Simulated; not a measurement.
# Ag(CO)(SH) (CHAgOS): removing an electron

What does removing an electron cost or gain for Ag(CO)(SH) (CHAgOS)? Each charged state is run at several levels.

Computed with an electronic-structure code, Gaussian basis. Level: as each input shows.

Levels to be run: charge +1 doublet, at the geometry of the singlet (PBE0-D4/def2-TZVP, PBE-D4/def2-TZVP, r2SCAN-D4/def2-TZVP, LC-ωPBE(0.10)/def2-TZVP, LC-ωPBE(0.15)/def2-TZVP, LC-ωPBE(0.20)/def2-TZVP, LC-ωPBE(0.30)/def2-TZVP); charge +1 doublet, relaxed (PBE0-D4/def2-TZVP, PBE-D4/def2-TZVP); the starting singlet's energies come from earlier runs.

1 further run of the same task is left out (set aside as unsound or not needed).

**1. The structure**

The geometry is that of the singlet, from an earlier relaxation (B3LYP-D4/def2-TZVP).

5 atoms, charge 0, spin multiplicity 1.

Atoms are counted from 1 here; the program's logs count them from 0.

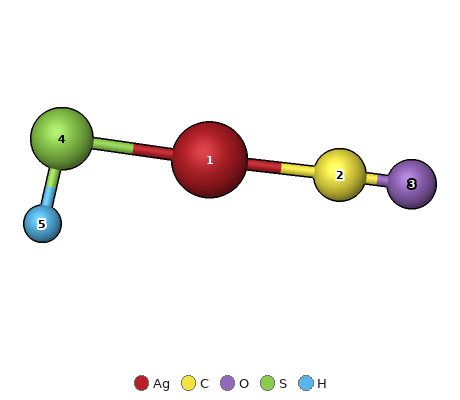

The structure; silver red, carbon yellow, oxygen purple, sulfur green, hydrogen blue; atoms are numbered from 1 in the order of the file.

Formally the metal is d10. Ag takes a core potential in the def2 sets. No spin-orbit coupling is included.

**2. Charge +1 doublet at the fixed geometry, first pass, PBE0-D4/def2-SVP**

in.yaml reads:

```yaml
crystal:
  periodic: [false, false, false]
  atoms:
    - {symbol: Ag, position_ang: [0.228896, 0.101618, -0.069261]}
    - {symbol: C, position_ang: [0.110032, 0.084465, 1.962800]}
    - {symbol: O, position_ang: [0.030579, 0.068750, 3.084231]}
    - {symbol: S, position_ang: [0.419484, 0.146075, -2.376707]}
    - {symbol: H, position_ang: [-0.788991, -0.400908, -2.601053]}
basis:
  gaussian: {orbitals: def2-SVP}
total_charge: 1
magnetization: {spin_polarized: true, initial_magnetization: 1}
hamiltonian: {xc: pbe0, dispersion: d4}
output: {orbitals: {seedname: orbitals}}
```

Command:

```sh
$ dft run in.yaml --threads 4 --pin off --events-out ev --progress --plain --max-ram 3916MiB
```

Log:

```text
Functional definition: PBE0
  name "PBE0"
  cite "Adamo & Barone, J. Chem. Phys. 110, 6158 (1999) doi:10.1063/1.478522"
  cite "Perdew, Burke & Ernzerhof, Phys. Rev. Lett. 77, 3865 (1996) doi:10.1103/PhysRevLett.77.3865"
  parent pbe
  parameter a = 0.25
  parameter kappa = 0.804
  parameter beta = 0.06672455060314922
  exchange = (1 - a)*pbe_x(kappa = kappa, mu = beta*pi^2/3) + a*exact_x
  correlation = pbe_c(beta = beta)
815 factors; integrals over basis functions are off by at most 8.9e-4 eV
mean field evaluation 1: about -17907.0903 eV, gradient 3.9e1 eV
mean field evaluation 2: about -17880.3809 eV, gradient 8.9e1 eV
mean field evaluation 4: about -17913.4666 eV, gradient 6.7e0 eV
mean field evaluation 8: about -17913.8265 eV, gradient 5.8e-1 eV
mean field evaluation 16: about -17913.8283 eV, gradient 1.0e-3 eV
mean field -17913.82831586 eV, -658.3210481789 hartree, gradient 3.9e-5 eV, S^2 0.754185; 2 other end points of the search recorded, 0 dependent functions left out
reference -17913.82834671 eV, -658.3210493127 hartree; 25, 24 occupied and 57, 58 virtual orbitals, 815 factors
Total energy: -17913.91381281 eV, -658.3241901339 hartree
```

It took 1.6 s on 4 threads of Arm Neoverse V2, shared host.

Report: HOMO -13.81 eV, LUMO -10.54 eV (over both spins); ⟨S²⟩ 0.754 (pure: 0.75).

**3. Charge +1 doublet at the fixed geometry, PBE0-D4/def2-TZVP**

start.molden holds the orbitals of an earlier run on this state, given as this run's starting guess.

in.yaml, as its differences from that of step 2:

```diff
@@ -9,3 +9,3 @@
 basis:
-  gaussian: {orbitals: def2-SVP}
+  gaussian: {orbitals: def2-TZVP, initial_orbitals: start.molden}
 total_charge: 1
@@ -13,2 +13,3 @@
 hamiltonian: {xc: pbe0, dispersion: d4}
+scf: {omitted_lower_state_checks: [starts]}
 output: {orbitals: {seedname: orbitals}}
```

Launched as before.

Log:

```text
Functional definition: PBE0
  name "PBE0"
  cite "Adamo & Barone, J. Chem. Phys. 110, 6158 (1999) doi:10.1063/1.478522"
  cite "Perdew, Burke & Ernzerhof, Phys. Rev. Lett. 77, 3865 (1996) doi:10.1103/PhysRevLett.77.3865"
  parent pbe
  parameter a = 0.25
  parameter kappa = 0.804
  parameter beta = 0.06672455060314922
  exchange = (1 - a)*pbe_x(kappa = kappa, mu = beta*pi^2/3) + a*exact_x
  correlation = pbe_c(beta = beta)
these checks for a lower state are left out or cut short: starts
1032 factors; their error is unknown
mean field evaluation 1: about -17919.8028 eV, gradient 9.5e1 eV
mean field evaluation 2: about -17922.1250 eV, gradient 2.5e0 eV
mean field evaluation 4: about -17922.2074 eV, gradient 1.3e-1 eV
mean field evaluation 8: about -17922.2074 eV, gradient 2.3e-5 eV
mean field -17922.20738621 eV, -658.6289733348 hartree, gradient 2.3e-5 eV, S^2 0.755743; 0 other end points of the search recorded, 0 dependent functions left out
reference -17922.20741650 eV, -658.6289744479 hartree; 25, 24 occupied and 120, 121 virtual orbitals, 1032 factors
Total energy: -17922.29288260 eV, -658.6321152691 hartree
Checks for a lower state left out: starts
```

Wall time 2.4 s (4 threads of Arm Neoverse V2, shared host).

HOMO -13.76 eV, LUMO -10.45 eV (over both spins); ⟨S²⟩ 0.756 (pure: 0.75).

**4. Charge +1 doublet at the fixed geometry, PBE-D4/def2-TZVP**

in.yaml, as its differences from that of step 3:

```diff
@@ -12,3 +12,3 @@
 magnetization: {spin_polarized: true, initial_magnetization: 1}
-hamiltonian: {xc: pbe0, dispersion: d4}
+hamiltonian: {xc: pbe, dispersion: d4}
 scf: {omitted_lower_state_checks: [starts]}
```

The command is unchanged.

Log:

```text
Functional definition: PBE
  name "PBE"
  cite "Perdew, Burke & Ernzerhof, Phys. Rev. Lett. 77, 3865 (1996) doi:10.1103/PhysRevLett.77.3865"
  parent pbe
  parameter kappa = 0.804
  parameter beta = 0.06672455060314922
  exchange = pbe_x(kappa = kappa, mu = beta*pi^2/3)
  correlation = pbe_c(beta = beta)
these checks for a lower state are left out or cut short: starts
989 factors; their error is unknown
mean field evaluation 1: about -17921.8770 eV, gradient 7.3e0 eV
mean field evaluation 2: about -17922.0137 eV, gradient 2.1e-1 eV
mean field evaluation 4: about -17922.0081 eV, gradient 2.9e-3 eV
mean field -17922.00809272 eV, -658.6216494341 hartree, gradient 2.0e-5 eV, S^2 0.753978; 0 other end points of the search recorded, 0 dependent functions left out
reference -17922.00813444 eV, -658.6216509673 hartree; 25, 24 occupied and 120, 121 virtual orbitals, 989 factors
Total energy: -17922.10887798 eV, -658.6253532240 hartree
Checks for a lower state left out: starts
```

Wall time 1.6 s (4 threads of Arm Neoverse V2, shared host).

HOMO -12.59 eV, LUMO -11.68 eV (over both spins); ⟨S²⟩ 0.754 (pure: 0.75).

**5. Charge +1 doublet at the fixed geometry, r2SCAN-D4/def2-TZVP**

in.yaml, as its differences from that of step 4:

```diff
@@ -12,3 +12,3 @@
 magnetization: {spin_polarized: true, initial_magnetization: 1}
-hamiltonian: {xc: pbe, dispersion: d4}
+hamiltonian: {xc: r2scan, dispersion: d4}
 scf: {omitted_lower_state_checks: [starts]}
```

Same command.

Log:

```text
Functional definition: r2SCAN
  name "r2SCAN"
  cite "Furness, Kaplan, Ning, Perdew & Sun, J. Phys. Chem. Lett. 11, 8208 (2020) doi:10.1021/acs.jpclett.0c02405"
  cite "Furness, Kaplan, Ning, Perdew & Sun, J. Phys. Chem. Lett. 11, 9248 (2020) doi:10.1021/acs.jpclett.0c03077"
  parent r2scan
  parameter k0 = 0.174
  parameter k1 = 0.065
  parameter a1 = 4.9479
  exchange = r2scan_x(k0 = k0, k1 = k1, a1 = a1)
  correlation = r2scan_c
these checks for a lower state are left out or cut short: starts
989 factors; their error is unknown
mean field evaluation 1: about -17928.6751 eV, gradient 4.8e0 eV
mean field evaluation 2: about -17928.7320 eV, gradient 1.1e-1 eV
mean field evaluation 4: about -17928.7296 eV, gradient 6.6e-4 eV
mean field -17928.72956650 eV, -658.8686590397 hartree, gradient 1.4e-5 eV, S^2 0.757898; 0 other end points of the search recorded, 0 dependent functions left out
reference -17928.72957990 eV, -658.8686595318 hartree; 25, 24 occupied and 120, 121 virtual orbitals, 989 factors
Total energy: -17928.75208857 eV, -658.8694867103 hartree
Checks for a lower state left out: starts
```

Run time: 4 s. Hardware: 4 threads of Arm Neoverse V2, shared host.

HOMO -12.77 eV, LUMO -11.24 eV (over both spins); ⟨S²⟩ 0.758 (pure: 0.75).

**6. Charge +1 doublet at the fixed geometry, LC-ωPBE(0.10)/def2-TZVP**

in.yaml, as its differences from that of step 5:

```diff
@@ -12,3 +12,3 @@
 magnetization: {spin_polarized: true, initial_magnetization: 1}
-hamiltonian: {xc: r2scan, dispersion: d4}
+hamiltonian: {xc: {name: LC-wPBE, parameters: {omega: 0.1/bohr}}}
 scf: {omitted_lower_state_checks: [starts]}
```

Launched as before.

Log, shortened:

```text
Functional definition: LC-wPBE
  name "LC-wPBE"
  cite "Vydrov & Scuseria, J. Chem. Phys. 125, 234109 (2006) doi:10.1063/1.2409292"
  cite "Heyd & Scuseria, J. Chem. Phys. 120, 7274 (2004) doi:10.1063/1.1668634"
  cite "Ernzerhof & Perdew, J. Chem. Phys. 109, 3313 (1998) doi:10.1063/1.476928"
  cite "Perdew, Burke & Ernzerhof, Phys. Rev. Lett. 77, 3865 (1996) doi:10.1103/PhysRevLett.77.3865"
  parent pbe
[...]
  with omega = 0.1/bohr from the input
[...]
989 factors; their error is unknown
64 factors; integrals over basis functions are off by at most 6.6e-6 eV
[...]
mean field -17923.40418424 eV, -658.6729548512 hartree, gradient 1.9e-5 eV, S^2 0.754038; 0 other end points of the search recorded, 0 dependent functions left out
reference -17923.40418437 eV, -658.6729548560 hartree; 25, 24 occupied and 120, 121 virtual orbitals, 989 factors
Total energy: -17923.40418437 eV, -658.6729548560 hartree
Checks for a lower state left out: starts
```

Wall time 2.6 s (4 threads of Arm Neoverse V2, shared host).

Report: HOMO -14.08 eV, LUMO -10.24 eV (over both spins); ⟨S²⟩ 0.754 (pure: 0.75).

**7. Charge +1 doublet at the fixed geometry, LC-ωPBE(0.15)/def2-TZVP**

in.yaml, as its differences from that of step 6:

```diff
@@ -12,3 +12,3 @@
 magnetization: {spin_polarized: true, initial_magnetization: 1}
-hamiltonian: {xc: {name: LC-wPBE, parameters: {omega: 0.1/bohr}}}
+hamiltonian: {xc: {name: LC-wPBE, parameters: {omega: 0.15/bohr}}}
 scf: {omitted_lower_state_checks: [starts]}
```

Same command.

Log, shortened:

```text
Functional definition: LC-wPBE
  name "LC-wPBE"
  cite "Vydrov & Scuseria, J. Chem. Phys. 125, 234109 (2006) doi:10.1063/1.2409292"
  cite "Heyd & Scuseria, J. Chem. Phys. 120, 7274 (2004) doi:10.1063/1.1668634"
  cite "Ernzerhof & Perdew, J. Chem. Phys. 109, 3313 (1998) doi:10.1063/1.476928"
  cite "Perdew, Burke & Ernzerhof, Phys. Rev. Lett. 77, 3865 (1996) doi:10.1103/PhysRevLett.77.3865"
  parent pbe
[...]
  with omega = 0.15/bohr from the input
[...]
989 factors; their error is unknown
88 factors; integrals over basis functions are off by at most 1.4e-4 eV
[...]
mean field -17923.72261955 eV, -658.6846571331 hartree, gradient 1.4e-5 eV, S^2 0.754203; 0 other end points of the search recorded, 0 dependent functions left out
reference -17923.72261961 eV, -658.6846571350 hartree; 25, 24 occupied and 120, 121 virtual orbitals, 989 factors
Total energy: -17923.72261961 eV, -658.6846571350 hartree
Checks for a lower state left out: starts
```

Run time: 2.8 s. Hardware: 4 threads of Arm Neoverse V2, shared host.

From the report: HOMO -14.68 eV, LUMO -9.62 eV (over both spins); ⟨S²⟩ 0.754 (pure: 0.75).

**8. Charge +1 doublet at the fixed geometry, LC-ωPBE(0.20)/def2-TZVP**

in.yaml, as its differences from that of step 7:

```diff
@@ -12,3 +12,3 @@
 magnetization: {spin_polarized: true, initial_magnetization: 1}
-hamiltonian: {xc: {name: LC-wPBE, parameters: {omega: 0.15/bohr}}}
+hamiltonian: {xc: {name: LC-wPBE, parameters: {omega: 0.2/bohr}}}
 scf: {omitted_lower_state_checks: [starts]}
```

Launched as before.

Log, shortened:

```text
Functional definition: LC-wPBE
  name "LC-wPBE"
  cite "Vydrov & Scuseria, J. Chem. Phys. 125, 234109 (2006) doi:10.1063/1.2409292"
  cite "Heyd & Scuseria, J. Chem. Phys. 120, 7274 (2004) doi:10.1063/1.1668634"
  cite "Ernzerhof & Perdew, J. Chem. Phys. 109, 3313 (1998) doi:10.1063/1.476928"
  cite "Perdew, Burke & Ernzerhof, Phys. Rev. Lett. 77, 3865 (1996) doi:10.1103/PhysRevLett.77.3865"
  parent pbe
[...]
  with omega = 0.2/bohr from the input
[...]
989 factors; their error is unknown
125 factors; integrals over basis functions are off by at most 9.1e-5 eV
[...]
mean field -17924.05855036 eV, -658.6970023623 hartree, gradient 2.4e-5 eV, S^2 0.754487; 0 other end points of the search recorded, 0 dependent functions left out
reference -17924.05855038 eV, -658.6970023634 hartree; 25, 24 occupied and 120, 121 virtual orbitals, 989 factors
Total energy: -17924.05855038 eV, -658.6970023634 hartree
Checks for a lower state left out: starts
```

Run time: 2.6 s. Hardware: 4 threads of Arm Neoverse V2, shared host.

HOMO -15.17 eV, LUMO -9.10 eV (over both spins); ⟨S²⟩ 0.754 (pure: 0.75).

**9. Charge +1 doublet at the fixed geometry, LC-ωPBE(0.30)/def2-TZVP**

in.yaml, as its differences from that of step 8:

```diff
@@ -12,3 +12,3 @@
 magnetization: {spin_polarized: true, initial_magnetization: 1}
-hamiltonian: {xc: {name: LC-wPBE, parameters: {omega: 0.2/bohr}}}
+hamiltonian: {xc: {name: LC-wPBE, parameters: {omega: 0.3/bohr}}}
 scf: {omitted_lower_state_checks: [starts]}
```

Launched as before.

Log, shortened:

```text
Functional definition: LC-wPBE
  name "LC-wPBE"
  cite "Vydrov & Scuseria, J. Chem. Phys. 125, 234109 (2006) doi:10.1063/1.2409292"
  cite "Heyd & Scuseria, J. Chem. Phys. 120, 7274 (2004) doi:10.1063/1.1668634"
  cite "Ernzerhof & Perdew, J. Chem. Phys. 109, 3313 (1998) doi:10.1063/1.476928"
  cite "Perdew, Burke & Ernzerhof, Phys. Rev. Lett. 77, 3865 (1996) doi:10.1103/PhysRevLett.77.3865"
  parent pbe
[...]
  with omega = 0.3/bohr from the input
[...]
989 factors; their error is unknown
209 factors; integrals over basis functions are off by at most 1.8e-5 eV
[...]
mean field -17924.62542253 eV, -658.7178345306 hartree, gradient 2.7e-5 eV, S^2 0.755312; 0 other end points of the search recorded, 0 dependent functions left out
reference -17924.62542255 eV, -658.7178345311 hartree; 25, 24 occupied and 120, 121 virtual orbitals, 989 factors
Total energy: -17924.62542255 eV, -658.7178345311 hartree
Checks for a lower state left out: starts
```

Run time: 2.6 s. Hardware: 4 threads of Arm Neoverse V2, shared host.

HOMO -15.91 eV, LUMO -8.31 eV (over both spins); ⟨S²⟩ 0.755 (pure: 0.75).

[end of part 1 of 2]
